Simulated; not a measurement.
**Run report: KZnF3, single-point calculation**

KZnF3 (Pm-3m, 5 atoms in the cell), computed with DFT, PBE, plane waves, PAW, no spin polarisation.

The structure was made by a generator, so it may or may not be a known phase. Figures and captions count atoms from 1; the log counts them from 0 in places.

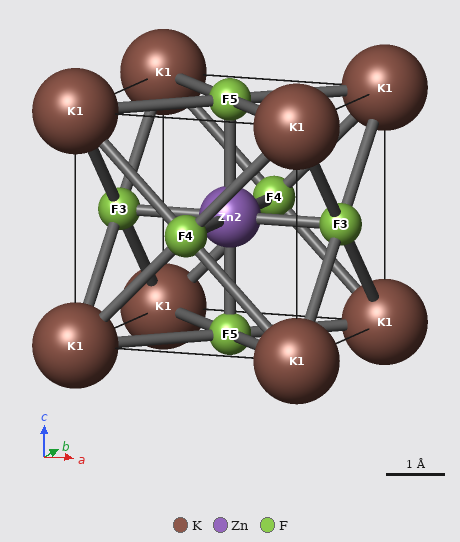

The structure as given in the input (ball-and-stick view of the cell of the calculation, seen slightly off an axis; atoms are numbered from 1 in the order of the input). An atom can appear more than once, as a periodic image.

**Input file**
```yaml
crystal:
  lattice:
    - [4.1273411201, 0.0, 0.0]
    - [0.0, 4.1273411201, 0.0]
    - [0.0, 0.0, 4.1273411201]
  atoms:
    - { symbol: K, position: [0.0, 0.0, 0.0] }
    - { symbol: Zn, position: [0.5, 0.5, 0.5] }
    - { symbol: F, position: [0.0, 0.5, 0.5] }
    - { symbol: F, position: [0.5, 0.0, 0.5] }
    - { symbol: F, position: [0.5, 0.5, 0.0] }
basis:
  ecutwfc: 420
kpoints:
  mp_grid: { grid: [6, 6, 6] }
hamiltonian:
  xc: pbe
scf:
  occupations: { method: fermi_dirac, width: 0.15 }
output:
  forces: true
  eigenvalues: true
  stress: true
```

Command:
```bash
dft run input.yaml --threads 1 --pin off --max-ram 2560MiB --backend cpu --events-out ev --progress --plain --runs-dir out
```

**Log**
```
band count auto-derived: 27 (N_el = 42.0; filled up to band 21; 26 by the electrons, moments and atoms)
Engine: dft, x86_64-unknown-linux-gnu
Pseudopotentials: kind: paw
Pseudopotential: K, paw, valence charge 9, recommended cutoff 420 eV (normal), K.paw
Pseudopotential: Zn, paw, valence charge 12, recommended cutoff 420 eV (normal), Zn.paw
Pseudopotential: F, paw, valence charge 7, recommended cutoff 420 eV (normal), F.paw
Functional definition: PBE
  parameter kappa = 0.804
  parameter beta = 0.06672455060314922
  exchange = pbe_x(kappa = kappa, mu = beta*pi^2/3)
  correlation = pbe_c(beta = beta)
Crystal: 5 atoms, lattice volume = 70.309 Å³
Basis set: ecut = 420 eV, 1357 PW (Γ), exchange–correlation on 60×60×60 points (8 copies of the dense FFT grid, shifted against one another)
Bands: 27, of which v1, the nominal top of the filled ones, is band 21 counted from 1 (20 counted from 0)
Symmetry: 48 space group operations
Space group: Pm-3m (ITA 221), of the structure as read, at distance tolerance 4.1e-5 Å
k-points: 20 of 216
Non-local potential: K, projectors of the file, l = 0: 3, l = 1: 2, l = 2: 2
Non-local potential: Zn, projectors of the file, l = 0: 2, l = 1: 2, l = 2: 3, l = 3: 1
Non-local potential: F, projectors of the file, l = 0: 2, l = 1: 2, l = 2: 1
PAW form: soft (Blöchl's): semilocal exchange-correlation on the pseudo side does not see the compensation charge
PAW one-centre angular grid: K, 110 points (default); XC on 64 Gauss nodes
PAW one-centre angular grid: Zn, 590 points (default); XC on 64 Gauss nodes
PAW one-centre angular grid: F, 110 points (default); XC on 64 Gauss nodes
Initial density: superposition of atomic densities (neutral atoms: chi_scale 0, normalization atom), corrected by the library's trained network
Initial wavefunctions: pseudopotential atomic-orbital guess
Functional: x = pbe(κ = 0.804, μ = 0.2195149727645171), c = pbe(β = 0.06672455060314922)
SCF iter   1: F=—  HF=-7286.309381 eV  |F-HF|=—  |Δ(HF+E_count)|=         —  Δρ=6.08e-4  dr2=1.11e-4  ethr=1.77e-3  ⟨swp⟩=5.5  Hψ=2436  notcnv=0  defer=1
preconditioner: auto → Resta (q_TF=auto, 2.504 Å⁻¹)  ε∞=3.8  [insulator: Δε(μ)=3.702 eV  Ē_g=17.259 eV  σ=0.150 eV  W_gap=1.00  n_scr=18 (ndim 8)  ℏωp=28.7 eV  f_vac=0.062  D(μ)=0.00/eV (n_scr^D=0)  ε∞_Penn≈3.8]
SCF iter   2: F=—  HF=-7286.309943 eV  |F-HF|=—  |Δ(HF+E_count)|=   5.61e-4  Δρ=3.09e-4  dr2=4.21e-5  ethr=2.65e-7  ⟨swp⟩=2.5  Hψ=1207  notcnv=0  defer=1
SCF iter   3: F=—  HF=-7286.310215 eV  |F-HF|=—  |Δ(HF+E_count)|=   2.73e-4  Δρ=1.84e-4  dr2=1.17e-5  ethr=1.00e-7  ⟨swp⟩=2.0  Hψ=906  notcnv=0  defer=2
SCF iter   4: F=—  HF=-7286.310236 eV  |F-HF|=—  |Δ(HF+E_count)|=   2.08e-5  Δρ=6.29e-5  dr2=2.21e-6  ethr=2.79e-8  ⟨swp⟩=2.0  Hψ=755  notcnv=0  defer=2
SCF iter   5: F=—  HF=-7286.310239 eV  |F-HF|=—  |Δ(HF+E_count)|=   2.78e-6  Δρ=2.07e-5  dr2=2.75e-7  ethr=5.25e-9  ⟨swp⟩=2.0  Hψ=895  notcnv=0  defer=2
SCF iter   6: F=-7286.310239 eV  HF=-7286.310239 eV  |F-HF|=7.21e-8  |Δ(HF+E_count)|=   1.35e-7  Δρ=1.11e-5  dr2=4.32e-8  ethr=2.38e-10  ⟨swp⟩=7.4  Hψ=2512  notcnv=0
SCF 1 converged in 6 iterations: F = -7286.310239 eV  dr2 = 4.32e-8
  greatest PAW one-centre occupation: 0.994 electrons in one spin orbital (limit 2), on the Zn atom at site 1 (counted from 0), in its partial waves of l = 2
SCF converged after 6 iterations
Free energy (F): -7286.310239 eV
Harris-Foulkes:  -7286.310239 eV  (|F-HF|=7.21e-8)
Internal energy: -7286.310238 eV  (E = F + TS)
E sigma→0 (E₀):  -7286.310239 eV
Entropy (-TS):   -0.000001 eV (-0.000 meV/atom)
Fermi energy:    5.476981 eV
--- Per-component energies (eV) ---
  E_band       = -172.992361
  E_kinetic    = 1004.470020
  E_local      = -4140.122439  (includes V_loc(G=0)·N_el)
  E_nonlocal   = 857.266878
  E_hartree    = 1633.626164
  E_xc         = -510.434848
  E_vxc        = -522.091065  (∫ρ·V_xc dr)
  E_paw        = -3220.559458  (= ΣΔE_a)
  E_vpaw       = -639.761829  (= ΣTr[D̂ρ^β])
  E_aug_tail   = 0.005863  (compensation charges beyond the density's cutoff)
  E_ewald      = -2910.562420
  E_smearing   = -0.000001  (= −TS)
  E_closure    = -0.000000  (closes the sum)
  Σ components = -7286.310239   (vs F -7286.310239, Δ=0.00e0)
--- Forces (eV/Å), atoms counted from 1 ---
  atom   1  K     -0.00000000     0.00000000     0.00000000
  atom   2  Zn     0.00000000    -0.00000000    -0.00000000
  atom   3  F      0.00000000    -0.00000000     0.00000000
  atom   4  F      0.00000000    -0.00000000     0.00000000
  atom   5  F     -0.00000000    -0.00000000     0.00000000
  max |Σ_I F_I| component: 9.62e-29 eV/Å
--- Stress (GPa, compression-positive) ---
        0.013825       0.000000      -0.000000
        0.000000       0.013825       0.000000
       -0.000000       0.000000       0.013825
  P = ⅓ Tr σ = 0.0138 GPa (0.138 kbar)
--- Band table (eV; the first three rows and the last of 20) ---
  k-point 0: bands = ["-23.4830", "-17.7291", "-17.1766", "-17.1766", "-6.9616", "-6.9616", "-6.9616", "-0.2768", "-0.2768", "-0.2768", "0.0393", "0.0393", "0.0393", "0.3253", "0.3253", "1.7048", "1.7048", "1.7048", "1.8730", "1.8730", "1.8730", "7.0976", "12.3459", "12.3459", "12.6993", "14.5469", "14.5469"]
  k-point 1: bands = ["-23.4791", "-17.6994", "-17.2031", "-17.1752", "-6.9636", "-6.9530", "-6.9530", "-0.8539", "-0.2824", "-0.2824", "0.0009", "0.0009", "0.0401", "0.3254", "0.7529", "1.6566", "1.7229", "1.7229", "1.7914", "1.8765", "1.8765", "7.6166", "12.4567", "12.5516", "13.0076", "14.5343", "14.5343"]
  k-point 2: bands = ["-23.4712", "-17.6283", "-17.2678", "-17.1724", "-6.9675", "-6.9357", "-6.9357", "-1.4754", "-0.2835", "-0.2835", "-0.0844", "-0.0844", "0.0417", "0.3258", "0.9657", "1.5630", "1.7338", "1.7338", "1.7753", "1.9078", "1.9078", "8.8348", "12.1820", "12.9867", "14.1537", "14.5081", "14.5081"]
  k-point 19: bands = ["-23.4473", "-17.3094", "-17.3094", "-17.3094", "-7.0904", "-7.0904", "-7.0904", "-2.3069", "-1.5386", "-1.5386", "-0.6454", "-0.6454", "-0.6454", "1.6656", "1.6656", "1.6656", "2.2301", "2.2301", "2.2301", "3.3841", "3.3841", "11.9290", "11.9290", "11.9290", "13.2042", "15.5264", "15.8963"]
```

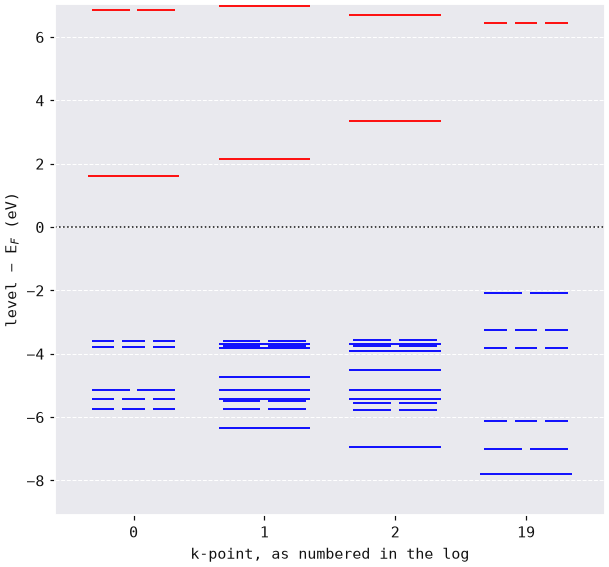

Kohn–Sham levels near the Fermi level (dotted) at the few k-points that the log prints; levels within 0.02 eV of each other stand side by side. Among these points the highest filled and lowest empty levels are 3.71 eV apart, which is the gap on the mesh.

**Results in brief**

- outcome: converged
- space group (tolerance 0.01 Å): Pm-3m (221)
- electrons treated: 42
- free energy: −7286.3102 eV
- Fermi energy: 5.477 eV
- gap on the k-point mesh: 3.71 eV
- pressure: 0.01 GPa
- largest force (length of the vector): under 0.001 eV/Å
- hardware: 1 thread of Intel Xeon @ 2.50GHz (Skylake/Cascade Lake), 189 GiB of memory available, shared host
- wall time: 5.2 s
- peak memory: 0.36 GiB

Settings chosen away from the usual ones: scf.occupations.method set to fermi_dirac (from gaussian); scf.occupations.width set to 0.15 (from 0.02).
